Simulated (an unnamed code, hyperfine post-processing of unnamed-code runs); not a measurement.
# 23Na NMR of paramagnetic NaCoF3, part 2 of 2

Wanted: contact shifts and dipolar anisotropies of 23Na and 19F in paramagnetic NaCoF3 at 320 K.

DFT, PBEsol+U, plane-wave PAW, default files, collinear spin, scalar-relativistic.

So far: The starting structure; The ferromagnetic state.

### Step 3. Spin flips

Above the ordering point the moments are not free: their couplings set the Weiss constant, which scales every shift. Reversing one ion measures these couplings, and shows at once how much of each shift that ion sends.

input.yaml

```yaml
crystal:
  lattice:
    - [1.52143124, -4.95286467, 0.0]
    - [1.52143124, 4.95286467, 0.0]
    - [0.0, 0.0, 7.43604541]
  atoms:
    - { symbol: Co, position: [0.0, 0.0, 0.0], spin: -2.6 }
    - { symbol: Co, position: [0.0, 0.0, 0.5], spin: 2.6 }
    - { symbol: Na, position: [0.2515454239, 0.7484545761, 0.75] }
    - { symbol: Na, position: [0.7484545761, 0.2515454239, 0.25] }
    - { symbol: F, position: [0.6318064214, 0.3681935786, 0.9403504303] }
    - { symbol: F, position: [0.3681935786, 0.6318064214, 0.0596495697] }
    - { symbol: F, position: [0.6318064214, 0.3681935786, 0.5596495697] }
    - { symbol: F, position: [0.3681935786, 0.6318064214, 0.4403504303] }
    - { symbol: F, position: [0.9221397115, 0.0778602885, 0.75] }
    - { symbol: F, position: [0.0778602885, 0.9221397115, 0.25] }
magnetization:
  spin_polarized: true
kpoints:
  mp_grid: { grid: [7, 7, 3] }
scf:
  lower_state_search: "off"
  occupations: { method: fermi_dirac, width: 0.02 }
hamiltonian:
  xc: pbesol
  hubbard: [{ species: Co, l: d, u_eff: 3.3 }]
output:
  efg:
    contact_densities: true
    quadrupole_moments_barn: { Co: 0.42, Na: 0.104 }
  forces: false
```

Launch:

```bash
dft run input.yaml --threads 4 --pin off --max-ram 8192MiB --backend cpu --events-out ev --progress --plain --runs-dir out
```

Log:

```text
[a pick of lines, long numbers rounded; other set-up, energy and force rows are left out]
[...]
atom   1  Co V_zz =   -13.650076   η = 0.3687   by run symmetry: allowed   C_q = -138.6241 MHz
[...]
atom   2  Co V_zz =   -13.650096   η = 0.3687   by run symmetry: allowed   C_q = -138.6243 MHz
[...]
atom   3  Na V_zz =    +0.224367   η = 0.1439   by run symmetry: allowed   C_q = +0.5642 MHz
[...]
atom   4  Na V_zz =    +0.224367   η = 0.1439   by run symmetry: allowed   C_q = +0.5642 MHz
[...]
atom   5  F  V_zz =    -5.618664   η = 0.6123   by run symmetry: allowed
[...]
atom   6  F  V_zz =    -5.618664   η = 0.6123   by run symmetry: allowed
[...]
atom   7  F  V_zz =    -5.618619   η = 0.6123   by run symmetry: allowed
[...]
atom   8  F  V_zz =    -5.618619   η = 0.6123   by run symmetry: allowed
[...]
atom   9  F  V_zz =    +7.348993   η = 0.2930   by run symmetry: allowed
[...]
atom  10  F  V_zz =    +7.348993   η = 0.2930   by run symmetry: allowed
[...]
Occupation matrices written to <dir>
```

The job ended after 17 s (4 threads of Arm Neoverse V2, shared host; peak memory 0.85 GiB).

The parallel state has -17943.2665 eV at zero smearing. Each flip reverses one ion with all its periodic images. It gives an energy and, by half the change of the contact field, the share of that set of ions in each shift at 320 K (ppm; atoms of one site can get unlike shares):

| atom reversed | energy (eV) | change (meV) | Na | F(1) | F(2) |
| --- | --- | --- | --- | --- | --- |
| Co1 | -17943.2794 | -12.9 | 522 | 289 / 19100 | 9790 |

In mean-field theory Θ = ΔE (S + 1) / (6 S k_B): Θ = -42 K. Couplings between an ion and its own images are missing, and in this cell images lie no farther than 1.2 times the shortest distance between magnetic ions, so couplings that may matter are lost and this Θ is not relied on. Θ = 0 is used for the shifts.

### Step 4. Cost against result

Spin transfer to the ligands hangs on how far the functional delocalises the open shell, so other levels show how much the fields depend on it.

Contact fields (T) with all moments parallel; times on 4 threads of Arm Neoverse V2, shared host. Each level takes the cutoff that its files ask for.

| level | moment (μB) | time | Na | F(1) | F(2) |
| --- | --- | --- | --- | --- | --- |
| PBEsol +U Co 3.3 eV | 6.00 | 11 s | 0.298 | 5.54 | 5.60 |
| PBEsol +U Co 3 eV | 6.00 | 9.2 s | 0.303 | 5.60 | 5.66 |
| r2SCAN +U Co 2 eV | 6.00 | 26 s | 0.236 | 6.02 | 5.99 |

### Step 5. Scaling to the paramagnet

The shift is δ = B · g μB (S + 1) / (3 k_B (T − Θ)) with g = 2; at 320 K and Θ = 0 K one tesla gives 3499 ppm. The anisotropy is a sum over point dipoles on the Co ions, scaled alike; on atoms bound to Co, spin in their own p shell adds an anisotropy that this leaves out.

| site | nucleus | δ_iso (ppm) | with the calculated Θ | reduced anisotropy (ppm) | asymmetry |
| --- | --- | --- | --- | --- | --- |
| Na | 23Na | 1040 | 923 | 913 | 0.58 |
| F(1) | 19F | 19400 | 17100 | -1960 | 0.22 |
| F(2) | 19F | 19600 | 17300 | 3470 | 0.03 |

The reduced anisotropy is δ_zz − δ_iso, with zz the principal value farthest from δ_iso. The Weiss constant adds its own doubt: exchange couplings from semilocal functionals with a U can miss even their sign, and a Θ lower by 100 K would lower every shift by 24 %.

23Na MAS at 4.7 T (53.0 MHz), 40 kHz, 320 K; contact and dipolar shift alone, no orbital or quadrupolar part; lines under 1.5 % of the strongest are left out. NMR lines, with heights relative to the strongest:

| position (ppm) | label | intensity |
| --- | --- | --- |
| 287.9 | Na -1 | 13 |
| 1043.2 | Na centre | 100 |
| 1798.4 | Na +1 | 11 |
| 2553.6 | Na +2 | 2.5 |

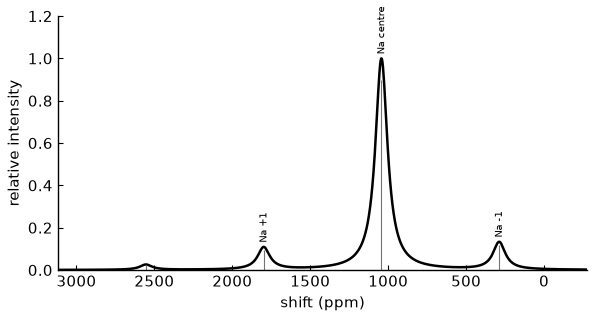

The NMR spectrum, broadened with Lorentzians of width 94 ppm; bars mark the lines.

### Step 6. Outcome

* spin of Co: 1.50
* Weiss constant, mean field (rough, not used): -42 K
* 23Na contact shift at 320 K, Θ = 0 K: 1040 ppm
* 19F contact shift at 320 K, Θ = 0 K: 19400, 19600 ppm

At 320 K the Co moments shift 23Na on Na by 1040 ppm, 19F on F(1) by 19400 ppm and 19F on F(2) by 19600 ppm, scaled with a pure Curie law. No measured Weiss constant is at hand, and the one from single flips is too rough to scale with, so the shifts are given for a pure Curie law; each 30 K of Θ would move them by about 9 %. The calculated Θ of -42 K would multiply them by 0.88. Over the levels shown that keep the moment, the field at Na runs from 0.236 T (r2SCAN +U Co 2 eV) to 0.303 T (PBEsol +U Co 3 eV). 2 further runs of this session (trial settings, or flips that did not finish) are not shown. All this holds only well above the ordering temperature and the strongest exchange, neither of which is computed. The orbital (chemical) shift and the pseudocontact shift from g anisotropy are not included. The moment is taken as spin only; Co in this state can carry an orbital part, which raises the real effective moment. For anions bound to the magnetic ion the point-dipole anisotropy lacks the spin in their own p orbitals, and their lines are broad and relax fast. The dipole sum is for a spherical crystallite; bulk susceptibility, which broadens real lines, and quadrupolar couplings are left out.

[Logs are printed without paths, hosts, clocks, repeated set-up lines and the standing remarks that a program may print on its own settings, such as how far it seeks lower states.]

[Hosts, paths, dates, database ids (printed as entryN), source tags and the programs' standing remarks are cut or masked in the printed files.]
